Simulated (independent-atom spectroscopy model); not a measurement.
# Sm2S3: spectra and optical constants from atomic data

Aim: from the formula and density of Sm2S3, work out its photoelectron survey, its X-ray refractive index, its electron mean free paths and its fluorescence spectrum.

Program: independent-atom spectroscopy model, version 2. Model: independent atoms, textbook formulas over atomic cross sections; no chemical shifts or fine structure; level and line energies, yields and scattering factors come from tables. All values are calculated, but those marked as tabulated.

### 1 The sample

| Quantity | Value |
| --- | --- |
| formula | Sm2S3 |
| density | 5.746 g/cm³ (from a DFT-relaxed cell) |
| molar mass | 396.90 g/mol |
| atoms per volume | 43.6 per nm³ |

| element | atoms (%) | mass (%) |
| --- | --- | --- |
| Sm | 40.0 | 75.8 |
| S | 60.0 | 24.2 |

### 2 Core-level photoelectron peaks

Model: photoelectron survey: area = atoms x Dirac-Hartree-Slater cross section x dipole angular factor (unpolarised) x TPP-2M path with the stated gap; tabulated elemental binding energies, no chemical shifts, flat transmission; full shells over 14 eV, above 150 eV kinetic energy and 1 percent.

The inputs of this calculation:

```json
{
  "elements": ["Sm", "S"],
  "counts": [2, 3],
  "density": 5.746,
  "photon_energy": 1486.7,
  "source_analyser_angle": 54.7,
  "valence_electrons": 36,
  "tpp_gap_parameter": 0.0
}
```

Units: density in g/cm³, photon_energy in eV, source_analyser_angle in degrees, tpp_gap_parameter in eV.

Result record (digits trimmed):

```text
{
  "status": "converged",
  "peak_element": ["Sm", "Sm", "Sm", "S", "S", "S", "Sm", "Sm", "Sm", "Sm", "Sm"],
  "peak_orbital": ["5p", "5s", "4d", "2p3/2", "2p1/2", "2s", "4p3/2", "4p1/2", "4s", "3d5/2", "3d3/2"],
  "peak_binding [eV]": [21.3, 37.4, 129.0, 162.5, 163.6, 230.9, 247.4, 265.6, 347.2, 1083.4, 1110.9],
  "peak_area [% of strongest]": [4.7313, 1.6275, 54.249, 9.6119, 4.9125, 12.124, 19.929, 9.198, 7.4965, 100.0, 66.084]
}
```

With kinetic energies (work function left out):

```csv
peak,binding (eV),kinetic (eV),area (%)
Sm 5p,21.3,1465.4,4.73
Sm 5s,37.4,1449.3,1.63
Sm 4d,129.0,1357.7,54.2
S 2p3/2,162.5,1324.2,9.61
S 2p1/2,163.6,1323.1,4.91
S 2s,230.9,1255.8,12.1
Sm 4p3/2,247.4,1239.3,19.9
Sm 4p1/2,265.6,1221.1,9.20
Sm 4s,347.2,1139.5,7.50
Sm 3d5/2,1083.4,403.3,100
Sm 3d3/2,1110.9,375.8,66.1
```

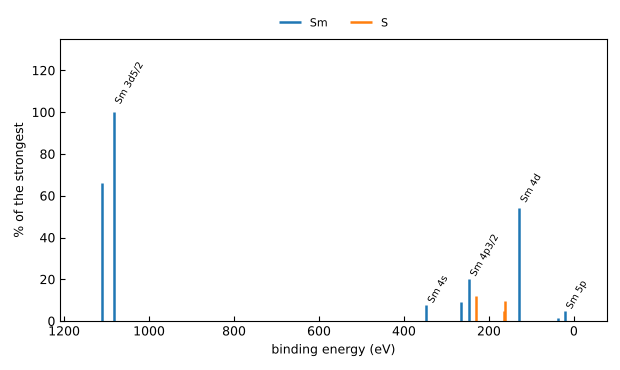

Stick spectrum (XPS); heights are relative areas.

### 3 Optical constants in the X-ray range

Model: refractive index n = 1 - delta + i beta from Henke atomic scattering factors, independent atoms (rough under about 100 eV); 1/e length of the intensity, critical angle sqrt(2 delta) where beta is under 0.3 delta.

The inputs of this calculation:

```json
{
  "elements": ["Sm", "S"],
  "counts": [2, 3],
  "density": 5.746,
  "photon_energy": [59.2, 91.84, 174.0, 392.4, 676.8, 1130.0, 1253.6, 1486.7, 2984.3, 5414.7, 24800.0]
}
```

Units: density in g/cm³, photon_energy in eV.

Result record (digits trimmed):

```text
{
  "status": "converged",
  "delta": [0.058714, 0.024107, 0.01139, 0.0037429, 0.0014061, 0.00039209, 0.00040497, 0.00034269, 0.00010826, 3.2886e-05, 1.6749e-06],
  "beta": [0.032355, 0.012229, 0.014184, 0.001901, 0.00041455, 0.00031965, 0.00025595, 0.0001774, 2.4505e-05, 2.9668e-06, 4.098e-08],
  "attenuation_length [um]": [0.05151, 0.087847, 0.039976, 0.13227, 0.35166, 0.27315, 0.3075, 0.3741, 1.3492, 6.1418, 97.08],
  "critical_angle [deg]": ["-", "-", "-", "-", 3.0384, "-", "-", "-", 0.84308, 0.46466, 0.10487],
  "electron_density [1/A^3]": 1.4995
}
```

The same by photon energy:

| energy (eV) | λ (nm) | δ | β | β/δ | 1/e length (μm) |
| --- | --- | --- | --- | --- | --- |
| 59.200 | 20.94 | 0.0587 | 0.0324 | 0.55 | 0.0515 |
| 91.840 | 13.50 | 0.0241 | 0.0122 | 0.51 | 0.0878 |
| 174.00 | 7.126 | 0.0114 | 0.0142 | 1.2 | 0.0400 |
| 392.40 | 3.160 | 0.00374 | 0.00190 | 0.51 | 0.132 |
| 676.80 | 1.832 | 0.00141 | 4.15e-04 | 0.29 | 0.352 |
| 1130.0 | 1.097 | 3.92e-04 | 3.20e-04 | 0.82 | 0.273 |
| 1253.6 | 0.9890 | 4.05e-04 | 2.56e-04 | 0.63 | 0.307 |
| 1486.7 | 0.8340 | 3.43e-04 | 1.77e-04 | 0.52 | 0.374 |
| 2984.3 | 0.4155 | 1.08e-04 | 2.45e-05 | 0.23 | 1.35 |
| 5414.7 | 0.2290 | 3.29e-05 | 2.97e-06 | 0.090 | 6.14 |
| 24800 | 0.04999 | 1.67e-06 | 4.10e-08 | 0.024 | 97.1 |

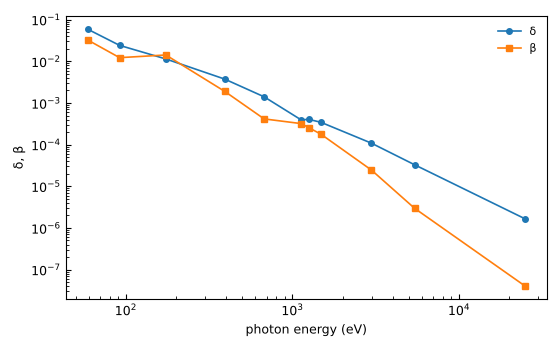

δ and β at the energies asked; the lines only join the points, and edges between them don't show.

### 4 Inelastic and elastic paths

Model: electron mean free paths: inelastic by TPP-2M with the stated gap parameter, elastic and transport from Dirac partial-wave cross sections of free atoms, attenuation length as the inelastic path times 1 - 0.738 albedo.

The inputs of this calculation:

```json
{
  "elements": ["Sm", "S"],
  "counts": [2, 3],
  "density": 5.746,
  "electron_energy": [200.0, 355.0, 700.0, 2000.0, 3000.0, 5000.0, 5670.0, 8000.0],
  "valence_electrons": 36,
  "tpp_gap_parameter": 0.0
}
```

Units: density in g/cm³, electron_energy in eV, tpp_gap_parameter in eV.

Result record (digits trimmed):

```text
{
  "status": "converged",
  "inelastic [nm]": [0.6613, 0.92971, 1.4871, 3.3246, 4.6085, 7.0152, 7.7897, 10.399],
  "elastic [nm]": [0.43737, 0.58975, 0.84032, 1.5389, 1.9741, 2.7356, 2.9773, 3.75],
  "transport [nm]": [1.63, 2.3931, 4.2957, 14.74, 25.366, 52.177, 62.915, 104.93],
  "albedo": [0.28862, 0.2798, 0.25716, 0.18404, 0.15375, 0.11852, 0.11017, 0.090168],
  "attenuation_length [nm]": [0.52044, 0.73773, 1.2049, 2.8731, 4.0856, 6.4016, 7.1563, 9.7074],
  "plasmon_energy [eV]": 20.791
}
```

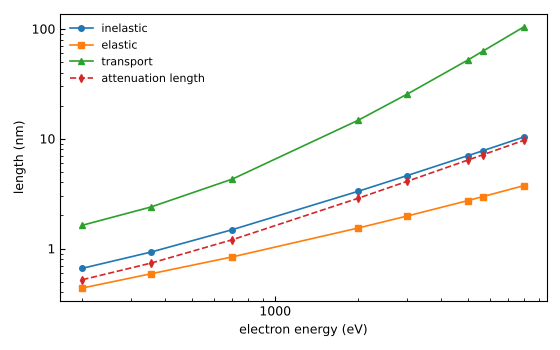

Mean free paths and the attenuation length against electron energy.

### 5 Fluorescence lines

Model: primary fluorescence of a thick sample under monochromatic X-rays (Sherman equation, cascade cross sections of xraylib); no secondary enhancement or detector response; lines over 1 keV and 0.3 percent, close pairs merged; depth is the 1/e depth of the way in and out.

The inputs of this calculation:

```json
{
  "elements": ["Sm", "S"],
  "counts": [2, 3],
  "density": 5.746,
  "photon_energy": 20.216,
  "incidence_angle": 60,
  "take_off_angle": 40
}
```

Units: density in g/cm³, photon_energy in keV, incidence_angle in degrees, take_off_angle in degrees.

Result record (digits trimmed):

```text
{
  "status": "converged",
  "line_element": ["S", "Sm", "Sm", "Sm", "Sm", "Sm", "Sm", "Sm", "Sm", "Sm", "Sm"],
  "line_name": ["Ka1+2", "Ll", "Ln", "La1+2", "Lb4", "Lb1", "Lb3", "Lb6", "Lb2+15", "Lg1", "Lg2+3"],
  "line_energy [keV]": [2.3074, 4.9934, 5.589, 5.6334, 6.1961, 6.2058, 6.317, 6.3705, 6.5872, 7.1828, 7.4822],
  "line_intensity [% of strongest]": [1.1391, 3.0402, 1.5524, 100.0, 15.4, 76.671, 23.505, 1.2532, 23.983, 8.6228, 5.0492],
  "line_depth [um]": [0.63183, 3.0808, 4.0344, 4.1106, 5.1382, 5.1569, 5.3736, 5.4793, 5.9163, 3.3766, 2.8579]
}
```

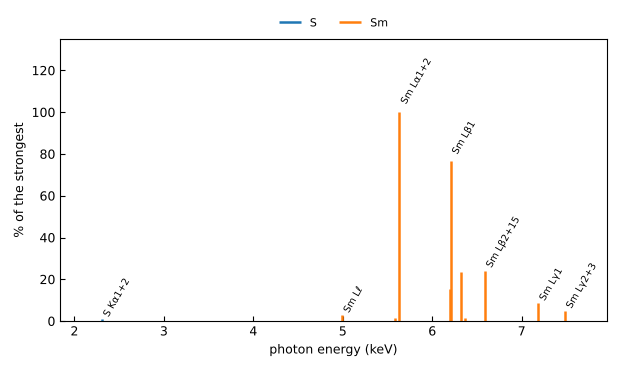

Stick spectrum (XRF), without widths or background.

### 6 Summary of results

```
                    quantity                value
strongest photoelectron peak    Sm 3d5/2, 1083 eV
            δ, β at 24800 eV   1.67e-06, 4.10e-08
      1/e length at 24800 eV              97.1 μm
        critical angle there               0.105°
  inelastic path at 700.0 eV              1.49 nm
    attenuation length there              1.20 nm
free-electron plasmon energy              20.8 eV
 strongest fluorescence line  Sm Lα1+2, 5.633 keV
          depth of that line              4.11 μm
```

**Reading.** The strongest feature of the survey is Sm 3d5/2 at 1083 eV. With 40 % of the atoms, Sm carries 91 % of the listed signal. The 1/e length at 24800 eV is 1900 times that at 59.20 eV. Three attenuation lengths at 700.0 eV make 3.6 nm, the depth that gives 95 % of the signal at normal exit. Above that the inelastic path grows about as energy to the power 0.80. With the gap parameter at zero the paths are too short if the compound is an insulator. In the fluorescence the strongest is Sm Lα1+2 at 5.633 keV; Sm gives over 99 % of the summed signal with 40 % of the atoms. Independent atoms give no chemical shifts, near-edge structure or detector effects.
